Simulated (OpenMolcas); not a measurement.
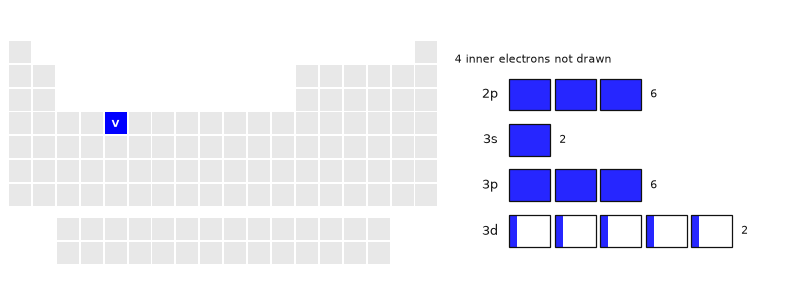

Left, the place of vanadium in the periodic table; right, the outer shells of the leading configuration of the lowest level: a box for each of the 2l + 1 orbitals, shaded by the share of the shell that is filled, with the electron count at the right.

## Multiconfigurational calculation, with input and output: V³⁺

- system: V³⁺, among 6 point charges of −2.2 e at 1.72 Å, octahedron (Oh), whose field is part of the energies.
- method: state-averaged CASSCF, active space 2 electrons in the shell 3d, basis ANO-RCC-VDZP, DKH2 scalar Hamiltonian, spin-orbit coupling by RASSI with atomic mean-field integrals (OpenMolcas)

Key numbers:

```tsv
quantity	value
outcome	converged
energy of the lowest spin-free term	−958.61658 hartree
energy of the lowest spin-orbit level	−958.61726 hartree
largest spread among components of a term	0.0 cm⁻¹
hardware	1 thread of Arm Neoverse V2, 24 GiB of memory available, shared host
wall time	4.1 s
```

Notes:

Without dynamic correlation the splittings between terms come out too large, often by 20 to 50 %. Limits: point charges lack covalency, field too small at true ligand charges.

Input file:
```
&GATEWAY
Coord
1

V 0.0 0.0 0.0
Basis=ANO-RCC-VDZP
Group=XYZ
NoMove
AngMom=0.0 0.0 0.0
AMFI
XField
3 Angstrom 0
1.720000 0.000000 0.000000 -2.200000
0.000000 1.720000 0.000000 -2.200000
0.000000 0.000000 1.720000 -2.200000
&SEWARD
&RASSCF
FileOrb=start.orb
Symmetry=1
Spin=3
nActEl=2 0 0
Inactive=3 6
Ras2=5 0
CIRoot=10 10 1
SDav=10
CIMx=300
Iter=120 100
PrWF=0.3
OrbListing=Nothing
MaxOrb=0
SupSym
1
10 4 5 6 7 8 11 12 13 14 15
0
>>> COPY $Project.JobIph JOB001
&RASSCF
FileOrb=start.orb
Symmetry=1
Spin=1
nActEl=2 0 0
Inactive=3 6
Ras2=5 0
CIRoot=15 15 1
SDav=15
CIMx=300
Iter=120 100
PrWF=0.3
OrbListing=Nothing
MaxOrb=0
SupSym
1
10 4 5 6 7 8 11 12 13 14 15
0
>>> COPY $Project.JobIph JOB002
&RASSI
NrOfJobIphs=2 10 15
1 2 3 4 5 6 7 8 9 10
1 2 3 4 5 6 7 8 9 10 11 12 13 14 15
IphNames
JOB001
JOB002
EJob
SpinOrbit
DIPRint=1.0
SOCoupling=1000.0
Subsets=2
Property=9
'ANGMOM' 1 'ANGMOM' 2 'ANGMOM' 3 'MLTPL  1' 1 'MLTPL  1' 2 'MLTPL  1' 3
'AMFI' 1 'AMFI' 2 'AMFI' 3
SOProperty=3
'ANGMOM' 1 'ANGMOM' 2 'ANGMOM' 3
```

The file start.orb holds starting orbitals from an earlier step. A driver script formed the levels outside the program, from RASSI's spin-orbit matrix and the active-space energies, averaged over the components of each term or state.

Launched with:
```bash
OMP_NUM_THREADS=1 MOLCAS_MEM=1689 MOLCAS_PROJECT=a pymolcas a.inp > a.log  # once for each step of the input, in one work folder
```

The program's output (extracts):
```
--- SEWARD ---
Basis set label: V.ANO-RCC...5S4P2D1F.

      Electronic valence basis set:
      ------------------
      Associated Effective Charge  23.000000 au
      Associated Actual Charge     23.000000 au
      Nuclear Model: Point charge

      Shell  nPrim  nBasis  Cartesian Spherical Contaminant
         s      21       5        X
         p      15       4        X
         d      10       2                 X
         f       6       1                 X
                  Relativistic Douglas-Kroll-Hess integrals:
                    - DKH order of Hamiltonian: 2
                    - DKH order of Properties : 0
                  Atomic mean-field integrals
--- RASSCF ---
Wave function specifications:
      -----------------------------

      Number of closed shell electrons          18
      Number of electrons in active shells       2
      Max number of holes in RAS1 space          0
      Max nr of electrons in RAS3 space          0
      Number of inactive orbitals                9
      Number of active orbitals                  5
      Number of secondary orbitals              20
      Spin quantum number                      1.0
      State symmetry                             1
Orbital specifications:
      -----------------------

      Symmetry species                           1   2
                                                ag  au
      Frozen orbitals                            0   0
      Inactive orbitals                          3   6
      Active orbitals                            5   0
      RAS1 orbitals                              0   0
      RAS2 orbitals                              5   0
      RAS3 orbitals                              0   0
      Secondary orbitals                         7  13
      Deleted orbitals                           0   0
      Number of basis functions                 15  19
      Number of CSFs                            10
      Number of root(s) required                10
      Iter CI   SX   CI       RASSCF       Energy    max ROT     max BLB   max BLB  Level Ln srch  Step   QN
          iter iter root      energy       change     param      element    value   shift minimum  type update
 Nr of preliminary CI iterations:   1
        1   1    7    0  -958.42435586    0.00E+00  -2.92E-01*   6  12 2 -3.30E-01*  0.10   0.00    SX    NO
        2   1    7    0  -958.54633237   -1.22E-01*  8.97E-02    4  10 2  1.21E-01*  0.28   0.00    SX    NO
        3   1    6    0  -958.55465045   -8.32E-03* -3.36E-02    5  11 2 -2.92E-02*  0.19   0.00    SX    NO
        4   1    6    0  -958.55549947   -8.49E-04*  1.29E-02    4  10 2  1.43E-02*  0.22   0.00    SX    NO
        5   1    6    0  -958.55564121   -1.42E-04* -3.73E-03    5  11 2 -5.16E-03*  0.21   0.72    QN   YES
        6   1    4    0  -958.55566685   -2.56E-05* -6.53E-05    4   7 2  5.21E-05   0.21   1.01    QN   YES
        7   1    4    0  -958.55566685   -6.78E-09  -6.63E-06    4  10 2  1.25E-05   0.21   1.13    QN   YES
      Convergence after  7 iterations
        8   1    4    0  -958.55566686   -1.83E-10  -6.63E-06    5  11 2  1.24E-06   0.21   1.13    QN   YES
      Natural orbitals and occupation numbers for root  1
      sym 1:  -0.000000   0.938424   0.061576   0.938424   0.061576
      Natural orbitals and occupation numbers for root  2
      sym 1:   0.044634   0.044634   0.955366   0.955366   0.000000
      Natural orbitals and occupation numbers for root  3
      sym 1:   0.955364   0.955364   0.044636   0.044636   0.000000
::    RASSCF root number  1 Total energy:   -958.61657813
::    RASSCF root number  2 Total energy:   -958.61657813
::    RASSCF root number  3 Total energy:   -958.61657813
::    RASSCF root number  4 Total energy:   -958.56616607
::    RASSCF root number  5 Total energy:   -958.56616607
::    RASSCF root number  6 Total energy:   -958.56616607
::    RASSCF root number  7 Total energy:   -958.50415523
::    RASSCF root number  8 Total energy:   -958.50142691
::    RASSCF root number  9 Total energy:   -958.50142691
::    RASSCF root number 10 Total energy:   -958.50142691
--- RASSCF ---
Wave function specifications:
      -----------------------------

      Number of closed shell electrons          18
      Number of electrons in active shells       2
      Max number of holes in RAS1 space          0
      Max nr of electrons in RAS3 space          0
      Number of inactive orbitals                9
      Number of active orbitals                  5
      Number of secondary orbitals              20
      Spin quantum number                      0.0
      State symmetry                             1
Orbital specifications:
      -----------------------

      Symmetry species                           1   2
                                                ag  au
      Frozen orbitals                            0   0
      Inactive orbitals                          3   6
      Active orbitals                            5   0
      RAS1 orbitals                              0   0
      RAS2 orbitals                              5   0
      RAS3 orbitals                              0   0
      Secondary orbitals                         7  13
      Deleted orbitals                           0   0
      Number of basis functions                 15  19
      Number of CSFs                            15
      Number of root(s) required                15
      Iter CI   SX   CI       RASSCF       Energy    max ROT     max BLB   max BLB  Level Ln srch  Step   QN
          iter iter root      energy       change     param      element    value   shift minimum  type update
 Nr of preliminary CI iterations:   1
        1   1    4    0  -958.48591363    0.00E+00   2.98E-02    8  15 1 -6.89E-03*  0.20   0.00    SX    NO
        2   1    6    0  -958.48674649   -8.33E-04*  7.42E-03    4  12 2 -1.39E-02*  0.18   0.00    SX    NO
        3   1    6    0  -958.48683542   -8.89E-05*  4.71E-03    4  12 2  3.56E-03*  0.19   0.00    SX    NO
        4   1    5    0  -958.48685125   -1.58E-05* -1.89E-03    4  12 2 -2.18E-03*  0.18   0.00    SX    NO
        5   1    5    0  -958.48685442   -3.17E-06* -6.30E-04    4  12 2  8.95E-04*  0.18   0.69    QN   YES
        6   1    3    0  -958.48685526   -8.43E-07* -1.07E-05    5  10 2 -1.07E-05   0.18   1.00    QN   YES
        7   1    3    0  -958.48685526   -3.30E-10   1.96E-06    4  12 2 -2.91E-06   0.18   1.24    QN   YES
      Convergence after  7 iterations
        8   1    3    0  -958.48685526   -1.32E-11   1.96E-06    4   9 2  8.58E-08   0.18   1.24    QN   YES
      Natural orbitals and occupation numbers for root  1
      sym 1:   0.061582   0.938333   0.000000   0.938565   0.061520
      Natural orbitals and occupation numbers for root  2
      sym 1:   0.948681   0.938695   0.055024   0.057600   0.000000
      Natural orbitals and occupation numbers for root  3
      sym 1:   0.946990   0.057154   0.000000   0.940401   0.055455
::    RASSCF root number  1 Total energy:   -958.55355427
::    RASSCF root number  2 Total energy:   -958.55355427
::    RASSCF root number  3 Total energy:   -958.55355427
::    RASSCF root number  4 Total energy:   -958.55161506
::    RASSCF root number  5 Total energy:   -958.55161506
::    RASSCF root number  6 Total energy:   -958.49185209
::    RASSCF root number  7 Total energy:   -958.48918496
::    RASSCF root number  8 Total energy:   -958.48918496
::    RASSCF root number  9 Total energy:   -958.48918496
::    RASSCF root number 10 Total energy:   -958.47429168
::    RASSCF root number 11 Total energy:   -958.47429168
::    RASSCF root number 12 Total energy:   -958.47429168
::    RASSCF root number 13 Total energy:   -958.42117938
::    RASSCF root number 14 Total energy:   -958.42117938
::    RASSCF root number 15 Total energy:   -958.31429525
--- RASSI ---
SPIN-FREE ENERGIES:
  (Shifted by EMIN (a.u.) =       -958.6165781255)

 SF State       Relative EMIN(au)   Rel lowest level(eV)    D:o, cm**(-1)      L_eff

     1             0.0000000000        0.0000000000              0.0000         2.9
     2             0.0000000000        0.0000000000              0.0000         2.9
     3             0.0000000000        0.0000000000              0.0000         2.9
     4             0.0504120576        1.3717819713          11064.1678         3.0
     5             0.0504120576        1.3717819713          11064.1678         3.0
     6             0.0504120576        1.3717819713          11064.1678         3.0
    11             0.0630238569        1.7149665139          13832.1378         2.8
    12             0.0630238569        1.7149665139          13832.1378         2.8
    13             0.0630238569        1.7149665139          13832.1378         2.8
    14             0.0649630687        1.7677351532          14257.7455         3.0
    15             0.0649630687        1.7677351532          14257.7455         3.0
     7             0.1124228992        3.0591829332          24673.9744         3.0
     9             0.1151512108        3.1334240748          25272.7696         1.1
    10             0.1151512108        3.1334240748          25272.7696         1.1
     8             0.1151512108        3.1334240748          25272.7696         1.1
    16             0.1247260372        3.3939683726          27374.2010         3.4
    17             0.1273931635        3.4665445758          27959.5676         3.4
    18             0.1273931635        3.4665445758          27959.5676         3.4
    19             0.1273931635        3.4665445758          27959.5676         3.4
    20             0.1422864452        3.8718114173          31228.2651         3.9
    21             0.1422864452        3.8718114173          31228.2651         3.9
    22             0.1422864452        3.8718114173          31228.2651         3.9
    23             0.1953987416        5.3170706293          42885.0668         3.2
    24             0.1953987416        5.3170706293          42885.0668         3.2
    25             0.3022828765        8.2255361070          66343.4229         1.6
     Dipole printing threshold changed to   1.00000000E+00
Eigenvalues of complex Hamiltonian:
   -----------------------------------
  (Shifted by EMIN (a.u.) =       -958.6165781255)

 SO State       Relative EMIN(au)   Rel lowest level(eV)    D:o, cm**(-1)     J-value

     1            -0.0006780736        0.0000000000              0.0000         2.1
     2            -0.0006780736        0.0000000000              0.0000         2.2
     3            -0.0006463257        0.0008639045              6.9679         2.1
     4            -0.0006463257        0.0008639045              6.9679         2.2
     5            -0.0006463257        0.0008639045              6.9679         2.2
     6             0.0005975077        0.0347103359            279.9577         2.2
     7             0.0005975077        0.0347103359            279.9577         3.1
     8             0.0005975077        0.0347103359            279.9577         3.1
     9             0.0012257723        0.0518062857            417.8459         3.1
    10             0.0499838759        1.3785818754          11119.0127         2.3
    11             0.0500788720        1.3811668504          11139.8619         2.4
    12             0.0500788720        1.3811668504          11139.8619         2.4
    13             0.0500788720        1.3811668504          11139.8619         2.5
    14             0.0506386154        1.3963982452          11262.7114         2.8
    15             0.0506386154        1.3963982453          11262.7114         2.5
    16             0.0506386154        1.3963982452          11262.7114         2.8
    17             0.0506614741        1.3970202634          11267.7283         2.9
    18             0.0506614741        1.3970202634          11267.7283         2.5
    19             0.0631176695        1.7359706072          14001.5472         2.2
    20             0.0631176695        1.7359706072          14001.5472         2.2
    21             0.0631176695        1.7359706072          14001.5472         2.1
    22             0.0649463091        1.7857304239          14402.8872         2.4
    23             0.0649463091        1.7857304239          14402.8872         2.4
    24             0.1123984972        3.0769702443          24817.4387         2.5
    25             0.1123984972        3.0769702443          24817.4387         2.7
    26             0.1123984972        3.0769702443          24817.4387         2.5
    27             0.1142634342        3.1277177658          25226.7451         0.5
    28             0.1147482219        3.1409095087          25333.1436         0.8
    29             0.1147482219        3.1409095087          25333.1436         1.1
    30             0.1147482219        3.1409095087          25333.1436         0.8
    31             0.1155466207        3.1626350484          25508.3719         1.1
    32             0.1155466207        3.1626350484          25508.3719         1.8
    33             0.1155466207        3.1626350484          25508.3719         1.8
    34             0.1155757535        3.1634277923          25514.7659         2.0
    35             0.1155757535        3.1634277923          25514.7659         1.1
    36             0.1247932749        3.4142493259          27537.7780         2.7
    37             0.1274796726        3.4873499315          28127.3741         2.6
    38             0.1274796726        3.4873499315          28127.3741         2.6
    39             0.1274796726        3.4873499315          28127.3741         2.9
    40             0.1422935504        3.8904560828          31378.6445         3.7
    41             0.1422935504        3.8904560828          31378.6445         3.7
Weights of the five most important spin-orbit-free states for each spin-orbit state.

 SO State  Total energy (au)           Spin-free states, spin, and weights
 -------------------------------------------------------------------------------------------------------
    1        -0.000678       3 1.0  0.5699    2 1.0  0.2803    1 1.0  0.1486    6 1.0  0.0005    5 1.0  0.0004
    2        -0.000678       1 1.0  0.5173    2 1.0  0.3856    3 1.0  0.0960    4 1.0  0.0005    5 1.0  0.0002
    3        -0.000646       2 1.0  0.4944    3 1.0  0.4915    1 1.0  0.0137    5 1.0  0.0002    4 1.0  0.0002
    4        -0.000646       1 1.0  0.4965    2 1.0  0.3275    3 1.0  0.1755    6 1.0  0.0002    5 1.0  0.0001
    5        -0.000646       1 1.0  0.4894    3 1.0  0.3325    2 1.0  0.1776    6 1.0  0.0002    4 1.0  0.0001
    6         0.000598       3 1.0  0.4922    2 1.0  0.4883    1 1.0  0.0191    4 1.0  0.0002    5 1.0  0.0002
    7         0.000598       3 1.0  0.4991    1 1.0  0.4888    2 1.0  0.0117    6 1.0  0.0002    4 1.0  0.0001
    8         0.000598       2 1.0  0.4997    1 1.0  0.4917    3 1.0  0.0083    6 1.0  0.0002    5 1.0  0.0001
    9         0.001226       1 1.0  0.3333    3 1.0  0.3333    2 1.0  0.3333   16 0.0  0.0001   10 1.0  0.0000
   10         0.049984       6 1.0  0.3333    4 1.0  0.3333    5 1.0  0.3333   11 0.0  0.0000    2 1.0  0.0000
   11         0.050079       6 1.0  0.4956    5 1.0  0.4920   12 0.0  0.0069    4 1.0  0.0035   13 0.0  0.0012
   12         0.050079       6 1.0  0.4956    4 1.0  0.4920   13 0.0  0.0069    5 1.0  0.0035   12 0.0  0.0012
```

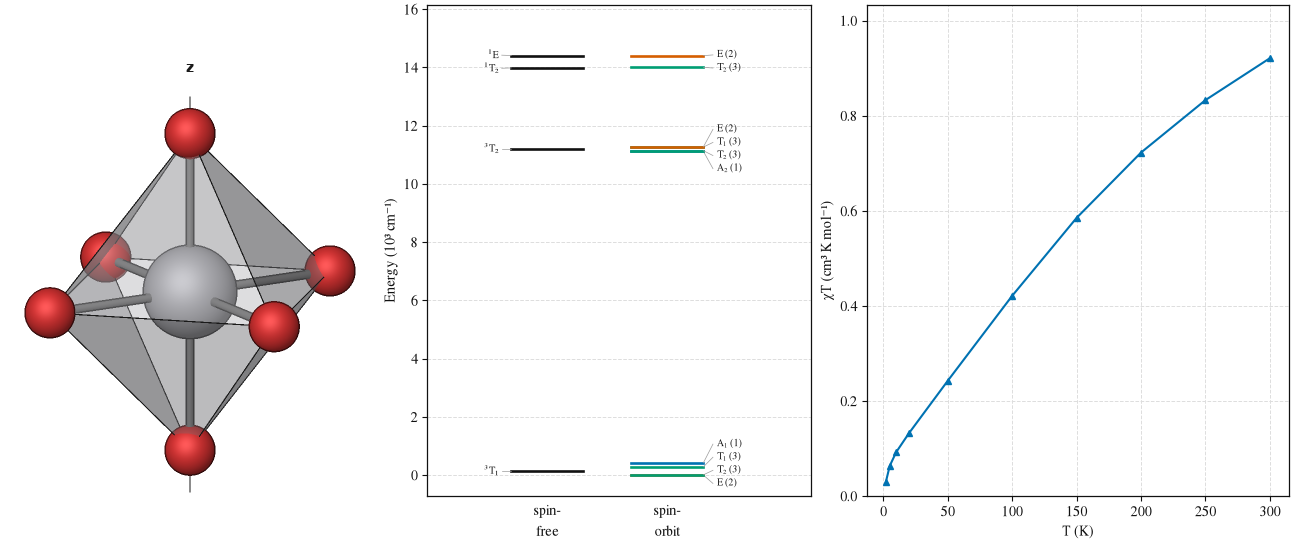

V³⁺ (3d²) among 6 point charges of −2.2 e at 1.72 Å, arranged as: octahedron (Oh), with its levels and susceptibility. Labels give the representation in O, Td, D4 or D3 as the site allows (double group for half-integer spin) where it could be assigned and, in brackets, the degeneracy; spin-free states, where drawn, share the zero of the spin-orbit levels. Powder susceptibility by Van Vleck's formula. The ground level is E, doubly degenerate, 100 % from states of spin multiplicity 3. Its principal g values are all close to zero. The next level lies at 7.0 cm⁻¹ (T₂). The lowest spin-free state is ³T₁, from the free-ion F term; of the same spin there follows at 11,100 cm⁻¹ (³T₂) above it. χT is 0.0295 cm³ K mol⁻¹ at 2 K and 0.921 at 300 K, an effective moment of 2.71 μB.
